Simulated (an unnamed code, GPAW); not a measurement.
## Ga2SeS (model structure): second-harmonic generation and kin

Wanted: χ(2) of Ga2SeS (model structure) below and across the gap. The cell was made here by substitution or stacking, whether or not such a phase is known. The cell is first relaxed with the unnamed code.

Program: GPAW 26.7.0. Level of theory: DFT, LDA, plane-wave PAW (GPAW data sets), scalar-relativistic, independent-particle second-harmonic generation. Results are calculated unless marked as measured.

## Step 1: Set-up

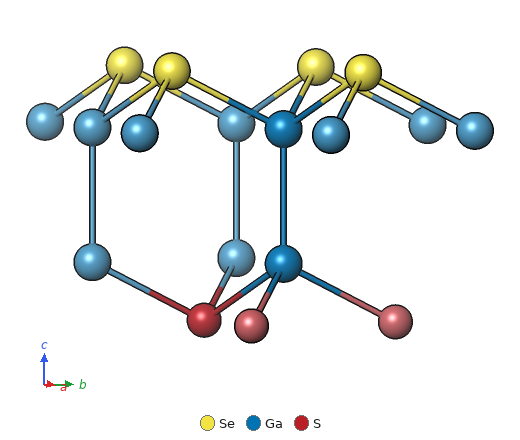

The cell as given, from the side, with the c axis up (selenium yellow, gallium blue, sulfur red). Some periodic images of atoms are drawn too.

The cell holds 4 atoms: 1 Se, 2 Ga and 1 S. Its edges and angles: a = 3.711 Å, b = 3.711 Å, c = 33.206 Å, α = 90.0°, β = 90.0°, γ = 60.0°. The S of the upper face replaced by Se in a single layer of GaS. Vacuum lies along c. The height across the vacuum is the one that the program set for its solve, not the one typed.

## Step 2: Relaxation

The structure was built or cut out here, so it is relaxed before any spectrum is computed.

This step: DFT, LDA, plane-wave PAW, default files, scalar-relativistic, relaxation (unnamed code).

The input, input.yaml:

```yaml
crystal:
  lattice:
    - [3.7108056384, -5.8e-09, 0.0]
    - [1.8554028242, 3.2136519485, 0.0]
    - [0.0, 0.0, 20.56739631]
  atoms:
    - { symbol: Se, position: [0.0, 0.0, 0.61433657] }
    - { symbol: Ga, position: [0.6666666667, 0.6666666667, 0.56098839] }
    - { symbol: Ga, position: [0.6666666667, 0.6666666667, 0.43901161] }
    - { symbol: S, position: [0.3333333333, 0.3333333333, 0.38566343] }
  periodic: [true, true, false]
kpoints:
  mp_grid: { grid: [7, 7, 1] }
scf:
  occupations: { method: fermi_dirac, width: 0.05 }
hamiltonian:
  xc: lda
output:
  forces: true
  stress: true
relax:
  f_tol: 0.02
  max_steps: 50
  cell: {}
```

The run is started by

```sh
dft run input.yaml --threads 1 --pin off --max-ram 4096MiB --backend cpu --events-out ev --progress --plain --runs-dir out
```

Numbers of over 12 decimals in the logs are rounded to 6 here.

Log:

```text
[...]
cell:  # Å, volume = 378.8512 Å³
    - [3.629593, -5.660106195895766e-9, 0]
    - [1.814797, 3.143320, 0]
    - [0, 0, 33.206422]
  atoms:
    - { symbol: Se, position: [-2.7749803282085064e-17, 2.35604993060179e-18, 0.380621] }
    - { symbol: Ga, position: [0.666667, 0.666667, 0.344579] }
    - { symbol: Ga, position: [0.666667, 0.666667, 0.272320] }
    - { symbol: S, position: [0.333333, 0.333333, 0.241241] }
[key lines of the parts left out:]
SCF converged after 8 iterations
Free energy (F): -13668.970683 eV
Fermi energy:    -5.033491 eV
P = ½ c Tr σ = 0.0121 N/m
```

Wall time 33 s (1 thread of Arm Neoverse V2, shared host); peak memory 0.46 GiB.

With the open boundary the program solves in a cell lengthened to 33.2 Å along the normal; volumes below are of that cell.

The steps of the relaxation:

```
step  energy less that of the first step (eV)  largest force component (eV/Å)  volume (Å³)
   1                                   0.0000                          1.1264       395.99
   2                                  -0.1239                          0.1677       385.16
   3                                  -0.1303                          0.0773       380.71
   4                                  -0.1310                          0.0039       378.85
  5*                                  -0.1303                          0.0041       378.85
```

Relaxation steps marked * repeat the geometry before them on a plane-wave basis chosen anew for their cell, so energy and pressure can jump there.

The run keeps the 6 symmetry operations that it works with, so distortions that break them were not tested.

```
cell as run  before  after  change
      a (Å)   3.711  3.630  -2.2 %
      b (Å)   3.711  3.630  -2.2 %
```

The atoms that moved most (Å, along periodic axes as changes of fractional coordinates times the final cell, across vacuum about the mean position):

```
atom     dx     dy      dz  length
 Ga2  0.000  0.000  -0.096   0.096
  S4  0.000  0.000   0.079   0.079
 Ga3  0.000  0.000   0.013   0.013
```

The relaxed structure:

```
Se Ga S
1.0
     3.62959    0.00000    0.00000
     1.81480    3.14332    0.00000
     0.00000    0.00000   33.20642
Se Ga S
1 2 1
Direct
  0.00000 0.00000 0.38062
  0.66667 0.66667 0.34458
  0.66667 0.66667 0.27232
  0.33333 0.33333 0.24124
```

The relaxation ends with a largest force component of 0.0041 eV/Å.

## Step 3: Ground state

The self-consistent density comes first; it also tells whether there is a gap, which decides the occupations and the need for a Drude term.

This step: DFT, LDA, plane-wave PAW (GPAW data sets), scalar-relativistic, ground state (GPAW 26.7.0).

The cell differs from the one that the last finished run ended in (c 33.206 → 20.567 Å).

The input, gs.py:

```python
from ase import Atoms
from ase.dft.bandgap import bandgap
from gpaw import GPAW, PW, FermiDirac

atoms = Atoms(['Se', 'Ga', 'Ga', 'S'],
              cell=[[3.629593236629, -0.000000005679, 0.000000000000],
                    [1.814796623233, 3.143319945485, 0.000000000000],
                    [0.000000000000, 0.000000000000, 20.567396310000]],
              scaled_positions=[[1.000000000000, 0.000000000000, 0.612514997000],
                                [0.666666666667, 0.666666666667, 0.554324836600],
                                [0.666666666667, 0.666666666667, 0.437661226400],
                                [0.333333333333, 0.333333333333, 0.387485003000]],
              pbc=[True, True, False])
atoms.calc = GPAW(mode=PW(400), xc='LDA', kpts={'size': (7, 7, 1), 'gamma': True},
                  occupations=FermiDirac(0.05), maxiter=150, txt='gs.txt')
print('energy (eV)', atoms.get_potential_energy())
print('Fermi level (eV)', atoms.calc.get_fermi_level())
print('valence electrons', atoms.calc.get_number_of_electrons())
print('gap (eV)', bandgap(atoms.calc, output=None)[0])
print('direct gap (eV)', bandgap(atoms.calc, direct=True, output=None)[0])
atoms.calc.write('gs.gpw')
```

The run is started by

```sh
OMP_NUM_THREADS=1 python gs.py
```

Log:

```text
__  _  _
 | _ |_)|_||  |
 |__||  | ||/\| - 26.7.0

Versions:
  Python: 3.12.14
  ASE:    3.29.0
  Numpy:  2.5.5
  Scipy:  1.18.1
  Libxc:  7.0.0

Input parameters:
  mode=PW(ecut=400.0),
  kpts=MonkhorstPack(size=(7, 7, 1), gamma=True),
  maxiter=150,
  occupations=Occupations(name='fermi-dirac', width=0.05, fixmagmom=False),
  xc=XC(name='LDA')

Diagonalizing LCAO Hamiltonian
Converting LCAO to pw mode

[...]
|         13 |         3.290 |     0.000 |
|         14 |         3.404 |     0.000 |

Gap: 2.241 eV
Transition (v -> c):
  (s=0, k=1, n=8, [0.14, 0.14, 0.00]) -> (s=0, k=0, n=9, [0.00, 0.00, 0.00])
Direct/indirect transitions are different
Direct gap: 2.366 eV
Transition at: (s=0, k=0, n=8, [0.00, 0.00, 0.00])
vacuum-level: 3.824  # V

--- standard output ---
energy (eV) -18.202667
Fermi level (eV) -1.245850
valence electrons 18.0
gap (eV) 2.240791
direct gap (eV) 2.365926
[key lines of the parts left out:]
Converged in 13 steps
Free energy:     -18.202667
dipole moment: (-18.168972, -10.489861, 0.020256)  # |e|*Ang
```

This step gave:

```
energy                 : -18.20 eV
Fermi energy           : -1.246 eV
gap on the k-mesh      : 2.241 eV
direct gap on the mesh : 2.366 eV
electrons              : 18
```

There is a gap, 2.24 eV on this mesh (points off the mesh can give less).

## Step 4: Momentum matrix elements

First the matrix elements, on the mesh without point-group folding.

This step: DFT, LDA, plane-wave PAW (GPAW data sets), scalar-relativistic, bands at fixed density, momentum matrix elements (GPAW 26.7.0).

The input, nlo.py:

```python
from ase.dft.bandgap import bandgap
from gpaw import GPAW, FermiDirac
from gpaw.nlopt.matrixel import make_nlodata

calc = GPAW('gs.gpw').fixed_density(kpts={'size': (17, 17, 1), 'gamma': True}, nbands=31, convergence={'bands': 25},
                                    occupations=FermiDirac(0.001), symmetry={'point_group': False, 'time_reversal': True}, txt='nlo.txt')
print('gap (eV)', bandgap(calc, output=None)[0])
print('direct gap (eV)', bandgap(calc, direct=True, output=None)[0])
print('top band over the Fermi level (eV)', min(calc.get_eigenvalues(kpt=k)[24] for k in range(len(calc.get_ibz_k_points()))) - calc.get_fermi_level())
calc.write('nlo.gpw', mode='all')
make_nlodata('nlo.gpw', ni=0, nf=25).write('mml.npz')
```

The run is started by

```sh
OMP_NUM_THREADS=1 python nlo.py
```

Log:

```text
Diagonalizing LCAO Hamiltonian
Converting LCAO to pw mode
convergence criteria:
- Maximum integral of absolute [eigenst]ate change: 4e-08 eV^2 / valence electron
maximum number of iterations: 150

SCF iterations
|iter     |      energy | eigst |  dens |
|iter:   1||             | +2.23 |       |
|iter:   2||             | +1.17 |       |
|iter:   3||             | +0.27 |       |
[...]
|iter:   9||             | -6.05 |       |
|iter:  10||             | -6.86 |       |
|iter:  11||             | -7.46c|       |
SCF steps: 11
  __  _  _
 | _ |_)|_||  |
[...]
Versions:
  Python: 3.12.14
  ASE:    3.29.0
  Numpy:  2.5.5
  Scipy:  1.18.1
  Libxc:  7.0.0

Input parameters:
  mode=PW(ecut=400.0),
  convergence={'bands': 25},
  gpts=array([18, 18, 96]),
  kpts=MonkhorstPack(size=(17, 17, 1), gamma=True),
  maxiter=150,
  nbands=31,
  occupations=Occupations(name='fermi-dirac', width=0.001, fixmagmom=False),
  parallel={},
  symmetry=Symmetry(point_group=False),
  xc=XC(name='LDA')

--- standard output ---
gap (eV) 2.233641
direct gap (eV) 2.365926
top band over the Fermi level (eV) 9.286017
Calculating momentum matrix elements for spin channel 0.
```

## Step 5: Second-harmonic generation

The second-order response, which needs sums over three bands.

This step: DFT, LDA, plane-wave PAW (GPAW data sets), scalar-relativistic, independent-particle second-harmonic generation (GPAW 26.7.0).

The input, shg.py:

```python
import numpy as np
from gpaw.mpi import world
from gpaw.nlopt.basic import NLOData
from gpaw.nlopt.shg import get_shg

nlodata = NLOData.load('mml.npz', comm=world)
w = np.linspace(0.05, 6, 121)
for pol in ['xxy', 'xxz', 'zxx', 'zzz']:
    x = get_shg(nlodata, freqs=w, eta=0.1, pol=pol, eshift=0, gauge='lg', out_name=f'shg_{pol}.npy')
    np.savetxt(f'shg_{pol}.txt', np.c_[w, x[1].real * 1e12, x[1].imag * 1e12], fmt='%.5g', header='eV, Re and Im chi(2) in pm/V')
```

The run is started by

```sh
OMP_NUM_THREADS=1 python shg.py
```

Log:

```text

--- standard output ---
Calculating SHG spectrum (in 1 cores).
Calculation in the lg gauge for element xxy.

Calculating SHG spectrum (in 1 cores).
Calculation in the lg gauge for element xxz.

Calculating SHG spectrum (in 1 cores).
Calculation in the lg gauge for element zxx.

Calculating SHG spectrum (in 1 cores).
Calculation in the lg gauge for element zzz.
```

This step gave:

```
largest chi(2) component at low energy : 10.14 nm pm/V
largest chi(2) at a resonance          : 249.3 nm pm/V
```

Table of |χ(2)(−2ω;ω,ω)| by pump photon energy; values in nm pm/V:

```
pump photon energy (eV)   xxy   xxz   zxx   zzz
                      1  21.7  20.0  20.9  25.3
                      2  74.4  26.6   118   119
                      3  43.2  32.4  13.8   128
                      4  37.4  27.6   138   233
                      5  37.4  20.9   195  26.6
                      6  24.1  4.70  28.3  20.6
```

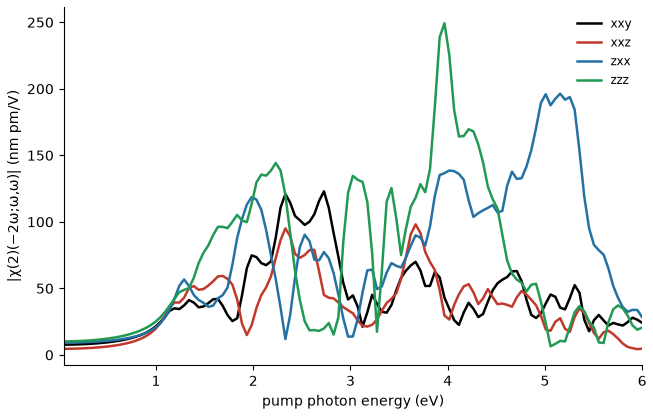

|χ(2)(−2ω;ω,ω)| against pump photon energy.

## Step 6: Shift current

Without inversion, absorption moves charge within the cell, which gives a direct current under uniform light.

This step: DFT, LDA, plane-wave PAW (GPAW data sets), scalar-relativistic, independent-particle shift current (GPAW 26.7.0).

The input, shift.py:

```python
import numpy as np
from gpaw.mpi import world
from gpaw.nlopt.basic import NLOData
from gpaw.nlopt.shift import get_shift

nlodata = NLOData.load('mml.npz', comm=world)
w = np.linspace(0.0, 8, 121)
for pol in ['xxy', 'xxz', 'zxx', 'zzz']:
    x = get_shift(nlodata, freqs=w, eta=0.05, pol=pol, eshift=0, Etol=0.01, out_name=f'shift_{pol}.npy')
    np.savetxt(f'shift_{pol}.txt', np.c_[w, x[1].real * 1e6], fmt='%.5g', header='eV, sigma in uA/V^2')
```

The run is started by

```sh
OMP_NUM_THREADS=1 python shift.py
```

Log:

```text

--- standard output ---
Calculating shift current (in 1 cores).
Calculation for element xxy.

Calculating shift current (in 1 cores).
Calculation for element xxz.

Calculating shift current (in 1 cores).
Calculation for element zxx.

Calculating shift current (in 1 cores).
Calculation for element zzz.
```

This step gave:

```
largest shift conductivity in size : 66.20 nm uA/V²
```

Table of shift-current conductivity by photon energy; values in nm uA/V²:

```
photon energy (eV)       xxy     xxz      zxx       zzz
               0.0         0       0        0         0
               0.5  -0.00361  0.0379  -0.0177  -0.00719
               1.0  -0.00944   0.101  -0.0413   -0.0172
               1.5   -0.0237   0.277  -0.0853   -0.0369
               2.0   -0.0898    1.50   -0.237    -0.100
               2.5    -0.870    11.7    -1.75     -2.21
               3.0     -4.90  0.0519    -6.44     -5.93
               3.5    -0.604    13.1    -3.97     -4.15
               4.0     -6.14    6.66    -20.6     -6.14
               4.5     -1.76  -0.524    -20.3     0.875
               5.0      19.4   -26.4   -0.390     -3.16
               5.5      15.0   -17.1    -1.26     0.586
               6.0     -1.02   -3.23     9.96      4.37
               6.5      7.40   -10.3     6.30      2.36
               7.0      2.59    4.54     3.74     -5.05
               7.5     -2.44    17.9     5.76      10.7
               8.0      5.25   0.513     2.46      7.89
```

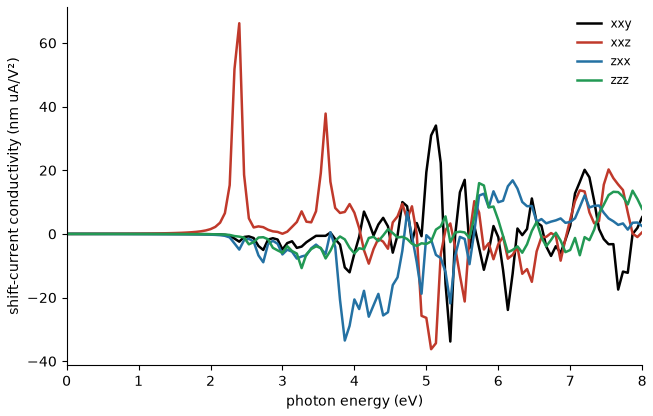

Shift-current conductivity against photon energy.

## Step 7: Scissors in SHG of 1 eV

The gap is opened by hand; the transitions move up and the static response falls.

This step: DFT, LDA, plane-wave PAW (GPAW data sets), scalar-relativistic, independent-particle second-harmonic generation (GPAW 26.7.0).

The input, shg.py:

```python
import numpy as np
from gpaw.mpi import world
from gpaw.nlopt.basic import NLOData
from gpaw.nlopt.shg import get_shg

nlodata = NLOData.load('mml.npz', comm=world)
w = np.linspace(0.05, 6, 121)
for pol in ['xxy', 'xxz']:
    x = get_shg(nlodata, freqs=w, eta=0.05, pol=pol, eshift=1, gauge='lg', out_name=f'shg_{pol}.npy')
    np.savetxt(f'shg_{pol}.txt', np.c_[w, x[1].real * 1e12, x[1].imag * 1e12], fmt='%.5g', header='eV, Re and Im chi(2) in pm/V')
```

The run is started by

```sh
OMP_NUM_THREADS=1 python shg.py
```

Log:

```text

--- standard output ---
Calculating SHG spectrum (in 1 cores).
Calculation in the lg gauge for element xxy.

Calculating SHG spectrum (in 1 cores).
Calculation in the lg gauge for element xxz.
```

Numbers from this step:

| Quantity | Value |
| --- | --- |
| largest chi(2) component at low energy | 3.710 nm pm/V |
| largest chi(2) at a resonance | 195.2 nm pm/V |

Table of |χ(2)(−2ω;ω,ω)| by pump photon energy; values in nm pm/V:

```
pump photon energy (eV)   xxy   xxz
                    0.5  4.17  2.19
                    1.0  6.20  4.03
                    1.5  16.2  14.6
                    2.0  29.4  36.8
                    2.5  80.4  45.6
                    3.0  73.8  77.4
                    3.5  45.9  25.9
                    4.0   122  20.8
                    4.5  14.9  33.0
                    5.0  55.2  22.8
                    5.5  10.9  47.5
                    6.0  28.5  13.8
```

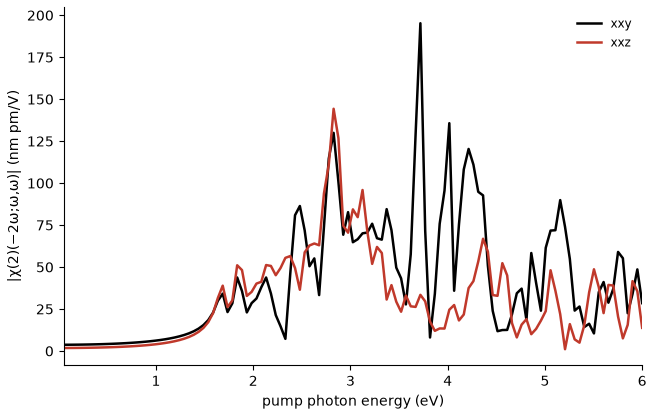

|χ(2)(−2ω;ω,ω)| against pump photon energy.

The low-energy χ(2) xxy goes from 7.68 to 3.71 nm pm/V.

## Step 8: What came out

| Property | Result |
| --- | --- |
| largest chi(2) component at low energy (second-harmonic generation, zzz) | 10.1 nm pm/V |
| largest shift conductivity in size (shift current) | 66.2 nm uA/V² |
| largest chi(2) component at low energy (scissors in SHG of 1 eV, xxy) | 3.71 nm pm/V |

χ(2) at low energy, read on the largest component that both runs hold, moves in “scissors in SHG of 1 eV” (-52 %). The largest component at low energy is 10.1 nm pm/V; the highest resonance of the components run reaches 249 nm pm/V on the program's fine grid, a height that hangs on mesh and broadening. Heights and fine structure depend on the k-mesh and the broadening typed. These are independent-particle sums without local fields or excitons; the scissors shift is typed, and χ(2) falls as the gap grows. The scripts print values over the cell's volume; the tables give them times the cell height, 2.06 nm. Far below the gap xxz and zxx should agree (Kleinman symmetry); they don't here, so these values are doubtful. Besides steps told in other documents, this task had 1 step that the program refused or didn't finish; those not told in a step above aren't shown.

[Machine, clock and banner lines and Python warnings are left out of the logs.]

[Logs are printed without paths, hosts, clocks, repeated set-up lines and the standing remarks that a program may print on its own settings, such as how far it seeks lower states.]

[Hosts, paths, dates, database ids (printed as entryN), source tags and the programs' standing remarks are cut or masked in the printed files.]
